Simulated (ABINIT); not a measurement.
# A GW chain in ABINIT: BeTe (F-43m), part 3 of 3

Wanted: ground state, empty states, screening and self-energy for BeTe (F-43m).

ABINIT 10.8.3; PBE and many-body steps on it, plane waves. Known limits of the many-body steps: not at the basis limit; no spin-orbit coupling; coarse k mesh.

So far. Step 4 (Empty states on the mesh, 4×4×4 mesh, 140 bands): On this mesh the gap is 2.027 eV. Step 5 (Screening, 4×4×4 mesh, 132 bands, screening to 163.3 eV): Local fields lower ε∞ by 13 %. On a Γ-centred mesh this coarse the value itself is usually too large, while a short band sum pulls it down.

## Step 6: Self-energy, 4×4×4 mesh, 132 bands, screening to 163.3 eV

The self-energy is evaluated for the states that the input lists, and the levels follow from it, in one-shot runs by the linearised quasiparticle equation.

This step: G0W0 on PBE, plane waves, norm-conserving pseudopotentials.

Contents of run.abi:

```
acell 3*1.0 Angstrom
rprim 
  -0.000000000000 2.831458787600 2.831458787600
  2.831458787600 0.000000000000 2.831458787600
  2.831458787600 2.831458787600 0.000000000000
ntypat 2
znucl 4 52
natom 2
typat 1 2
xred 
  0.000000000000 0.000000000000 0.000000000000
  0.750000000000 0.750000000000 0.750000000000
pp_dirpath "pseudos"
pseudos "Be.upf, Te.upf"
ecut 49
ngkpt 4 4 4
nshiftk 1
shiftk 0 0 0
kptopt 1
chksymbreak 0
istwfk *1
occopt 1
irdwfk 1
optdriver 4
nband 132
gwcalctyp 0
ecutsigx 49
symsigma 1
nkptgw 2
kptgw 
  0.0000000000 0.0000000000 0.0000000000
  0.5000000000 0.5000000000 0.0000000000
bdgw 
  12 17
  13 16
ecuteps 6
irdscr 1
ppmodel 1
indata_prefix "in"
outdata_prefix "out"
tmpdata_prefix "tmp"
```

Started as:

```
$ OMP_NUM_THREADS=1 mpirun -n 8 abinit run.abi > log
```

Numbers of over 12 decimals in the logs are rounded to 6 here.

The log of the run:

```text
.Version 10.8.3 of ABINIT. v10.8.2 released Aug 2026.

 Symmetries : space group F-4 3 m (#216); Bravais cF (face-center cubic)
[... echo of the input left out ...]
== DATASET  1 ==================================================================
-   mpi_nproc: 8, omp_nthreads: 1 (-1 if OMP is not activated)

--- !DatasetInfo
iteration_state: {dtset: 1, }
dimensions: {natom: 2, nkpt: 8, mband: 132, nsppol: 1, nspinor: 1, nspden: 1, mpw: 5044, }
cutoff_energies: {ecut:  49.0, pawecutdg:  -1.0, }
electrons: {nelect:   2.80000000E+01, charge:   0.00000000E+00, occopt:   1.00000000E+00, tsmear:   1.00000000E-02, }

 SIGMA: Calculation of the GW corrections

 Based on a program developped by R.W. Godby, V. Olevano, G. Onida, and L. Reining.
 Incorporated in ABINIT by V. Olevano, G.-M. Rignanese, and M. Torrent.
.Using double precision arithmetic ; gwpc =  8

[... cell and pseudopotentials left out ...]
--------------------------------------------------------------------------------

 ==== K-mesh for the wavefunctions ====
 Number of points in the irreducible wedge :     8
[... list of points left out ...]
 Together with 24 symmetry operations and time-reversal symmetry
 yields    64 points in the full Brillouin Zone.

 ==== Q-mesh for screening function ====
 Number of points in the irreducible wedge :     8
[... list of points left out ...]
 Together with 24 symmetry operations and time-reversal symmetry
 yields    64 points in the full Brillouin Zone.

 vcoul_init : cutoff-mode = AUXILIARY_FUNCTION
 q-points for optical limit:   1
     1)      0.000010    0.000020    0.000030
 setmesh: FFT mesh size selected  =    48x   48x   48
          total number of points  =       110592

 Number of electrons calculated from density =   28.0000; Expected =   28.0000
 average of density, n =  0.091390
 r_s =    1.3772
 omega_plasma =   29.1612 [eV]

 === KS Band Gaps ===
  >>>> For spin  1
   Minimum direct gap =   3.6438 [eV], located at k-point      :   0.0000  0.0000  0.0000
   Fundamental gap    =   2.0272 [eV], Top of valence bands at :   0.0000  0.0000  0.0000
                                       Bottom of conduction at :   0.5000  0.5000  0.0000
 SIGMA fundamental parameters:
 PLASMON POLE MODEL  1
 number of plane-waves for SigmaX                 5029
 number of plane-waves for SigmaC and W            181
 number of plane-waves for wavefunctions          5029
 number of bands                                   132
 number of independent spin polarizations            1
 number of spinorial components                      1
 number of k-points in IBZ                           8
 number of q-points in IBZ                           8
 number of symmetry operations                      24
 number of k-points in BZ                           64
 number of q-points in BZ                           64
 number of frequencies for dSigma/dE                 9
 frequency step for dSigma/dE [eV]                0.25
 number of omega for Sigma on real axis              0
 max omega for Sigma on real axis  [eV]           0.00
 zcut for avoiding poles [eV]                     0.10

 EPSILON^-1 parameters (SCR file):
 dimension of the eps^-1 matrix on file            181
 dimension of the eps^-1 matrix used               181
 number of plane-waves for wavefunctions          5029
 number of bands                                   132
 number of q-points in IBZ                           8
 number of frequencies                               2
 number of real frequencies                          1
 number of imag frequencies                          1

 matrix elements of self-energy operator (all in [eV])

 Perturbative Calculation

--- !SelfEnergy_ee
iteration_state: {dtset: 1, }
kpoint     : [   0.000,    0.000,    0.000, ]
spin       : 1
KS_gap     :    3.644
QP_gap     :    4.677
Delta_QP_KS:    1.033
data: !SigmaeeData |
     Band     E0 <VxcDFT>   SigX SigC(E0)      Z dSigC/dE  Sig(E)    E-E0       E
       12   5.603 -13.365 -15.205   0.930   0.804  -0.244 -14.097  -0.732   4.871
       13   5.603 -13.365 -15.205   0.930   0.804  -0.244 -14.097  -0.732   4.871
       14   5.603 -13.365 -15.205   0.930   0.804  -0.244 -14.097  -0.732   4.871
       15   9.247 -10.410  -5.838  -4.197   0.803  -0.245 -10.109   0.301   9.548
       16   9.247 -10.410  -5.838  -4.197   0.803  -0.245 -10.109   0.301   9.548
       17   9.247 -10.410  -5.838  -4.197   0.803  -0.245 -10.109   0.301   9.548

--- !SelfEnergy_ee
iteration_state: {dtset: 1, }
kpoint     : [   0.500,    0.500,    0.000, ]
spin       : 1
KS_gap     :    4.605
QP_gap     :    5.565
Delta_QP_KS:    0.960
data: !SigmaeeData |
     Band     E0 <VxcDFT>   SigX SigC(E0)      Z dSigC/dE  Sig(E)    E-E0       E
       13   3.025 -11.868 -14.670   1.648   0.791  -0.265 -12.780  -0.912   2.113
       14   3.025 -11.868 -14.670   1.648   0.791  -0.265 -12.780  -0.912   2.113
       15   7.630  -8.950  -5.056  -3.836   0.817  -0.224  -8.903   0.047   7.677
       16   8.313  -9.805  -5.781  -3.871   0.811  -0.232  -9.681   0.125   8.437

== END DATASET(S) ==============================================================
================================================================================

 -outvars: echo values of variables after computation  --------
           etotal      0.0000000000E+00
            nband         132
             nkpt           8
          spgroup         216
 [... the other variables as echoed above ...]

 Calculation completed.
```

It took 12 s on 8 MPI ranks of Arm Neoverse N1, shared host; peak memory 1.5 GiB; 88 s of CPU time.

This step gave:

* G0W0 gap on the points computed: 2.806 eV
* starting gap on the mesh: 2.027 eV
* k of the valence top: 0, 0, 0
* k of the conduction bottom: 0.5, 0.5, 0
* Z at the valence top: 0.804
* Z at the conduction bottom: 0.817
* least direct G0W0 gap on the computed points: 4.677 eV

The gap on the mesh goes from 2.03 eV to 2.81 eV, a correction of +0.78 eV.

Limits: finite bands, cutoff and mesh; no spin-orbit coupling; coarse k mesh. v1 is the top filled band, c1 the lowest empty one. The levels before and after the correction (eV, zero at the valence-band top of each column):

```csv
,conduction bottom,valence top
Kohn-Sham,2.03,0.00
G0W0,2.81,0.00
```

|  | level | energy (eV) |
| --- | --- | --- |
| Kohn-Sham | Γ v3-v1 | 0.000 |
| Kohn-Sham | Γ c1-c3 | 3.644 |
| Kohn-Sham | (0.5 0.5 0) v2-v1 | -2.578 |
| Kohn-Sham | (0.5 0.5 0) c1 | 2.027 |
| Kohn-Sham | (0.5 0.5 0) c2 | 2.710 |
| G0W0 | Γ v3-v1 | 0.000 |
| G0W0 | Γ c1-c3 | 4.677 |
| G0W0 | (0.5 0.5 0) v2-v1 | -2.758 |
| G0W0 | (0.5 0.5 0) c1 | 2.806 |
| G0W0 | (0.5 0.5 0) c2 | 3.566 |

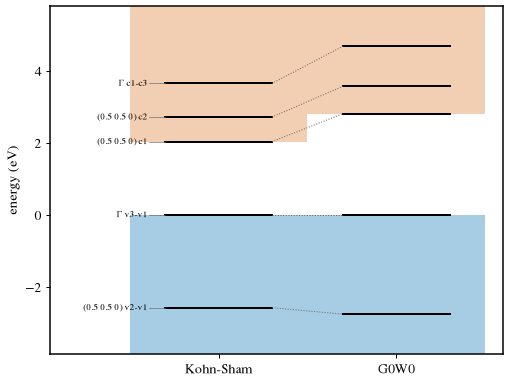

Levels before and after the correction. Shaded: valence and conduction bands.

## Step 7: Where the time went

Times are wall times on 8 MPI ranks of Arm Neoverse N1, shared host. The host was busy with other work, so they are no guide to cost.

```csv
step,time,share,memory (GiB)
ground state,18 s,5 %,0.66
bands along the symmetry lines,24 s,7 %,0.59
empty states on the mesh,3.7 min,62 %,11
screening,83 s,23 %,1.9
self-energy,12 s,3 %,1.5
```

## Step 8: Results

| Item | Value |
| --- | --- |
| PBE gap | 2.03 eV, indirect |
| G0W0 gap on the mesh | 2.81 eV |
| GW settings | 4×4×4 mesh, 132 bands, screening to 163.3 eV, Godby-Needs plasmon pole |
| known limits | not at the basis limit; no spin-orbit coupling; coarse k mesh |

What this shows: G0W0 moves the gap on the mesh from 2.03 eV to 2.81 eV (+0.78 eV), with Z of 0.80 and 0.82 at the edges. Local fields lower the RPA ε∞ on this mesh from 10.32 to 8.99; a Γ-centred mesh this coarse tends to raise both, most where the direct gap is narrow, while a short band sum lowers them. Only 2 of the mesh's irreducible points were corrected, so a valley elsewhere could overtake. The dearest step here is «empty states on the mesh». Against experiment, by G0W0@PBE: the gap of 2.81 eV lies +0.11 eV from the measured 2.7 eV (indirect, quoted 1997); the gap of 2.81 eV lies +0.01 eV from the measured 2.8 eV (indirect, quoted 1997). The calculation has static nuclei and no excitons; a measured gap holds zero-point and thermal motion, which mostly lowers it. With atoms this heavy the missing spin-orbit coupling can matter too. Bands and cutoff are finite, so the gap is not at the basis limit. The miss can reach some tenths of an eV and take either sign; the mesh is an error of its own. In the G0W0 run levels were corrected at 2 k points alone, so a gap called «on the mesh» is the least over those, and an edge elsewhere would be missed. The 4×4×4 mesh is coarse for this cell, which bears on the long-range parts of exchange and screening.

[Paths, hosts, dates, memory and timing lines, banners, echoed tables and standing remarks are left out of the program output.]

[Logs are printed without paths, hosts, clocks, repeated set-up lines and the standing remarks that a program may print on its own settings, such as how far it seeks lower states.]

[Runs of the session that timed out or met a known fault of the program may be left out.]

[Hosts, paths, dates, database ids (printed as entryN), source tags and the programs' standing remarks are cut or masked in the printed files.]

[G0W0 gaps are taken among the corrected bands and points alone; a level outside them can change the order at an edge.]

[Where the unnamed code stands beside ABINIT at settings called matched, ABINIT's density can come from a denser mesh and the files from another edition; pairs whose starting gaps differed by over 0.03 eV were left out, so agreement reads better than it is.]
